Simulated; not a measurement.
# Relaxation around a K interstitial in KCl

A K interstitial in KCl, a crystal with space group Fm3̄m: charge state +1, in a supercell of 55 atoms. The atoms were relaxed with PBEsol.

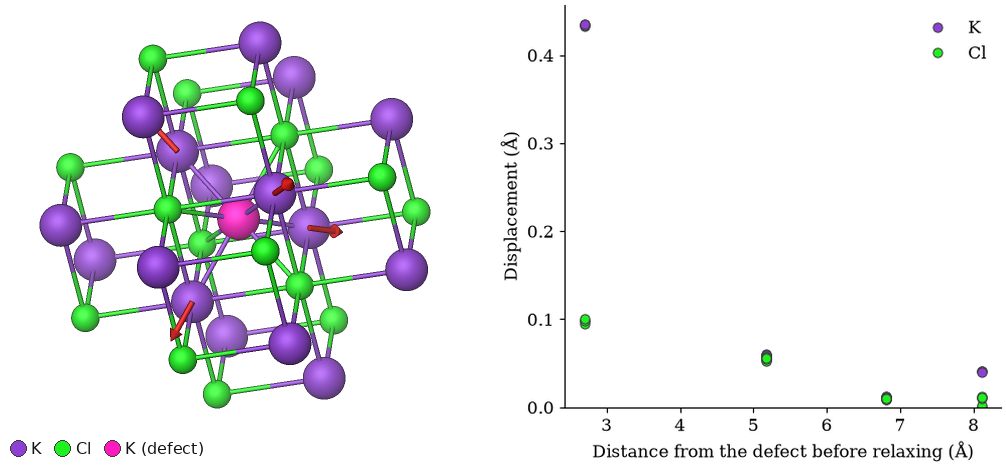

Left: the surroundings of the defect before relaxing, with arrows 3 times as long as the displacements. Right: how far each other atom moves.

The nearest neighbours of the K atom are four Cl and four K. Their distance from it grows from 2.70 to 2.97 Å on average. They don't all do so alike: afterwards they lie between 2.80 and 3.14 Å away. The largest displacement of another atom is 0.44 Å; beyond 6.6 Å, half the shortest distance between a defect and its periodic image, no atom moves by more than 0.05 Å.

The run (relaxation of atoms, PBEsol, K28Cl27, 55 atoms, charge +1, k-mesh 1×1×1, cutoff 420 eV) took 69 s on 4 threads of Arm Neoverse V2, shared host.
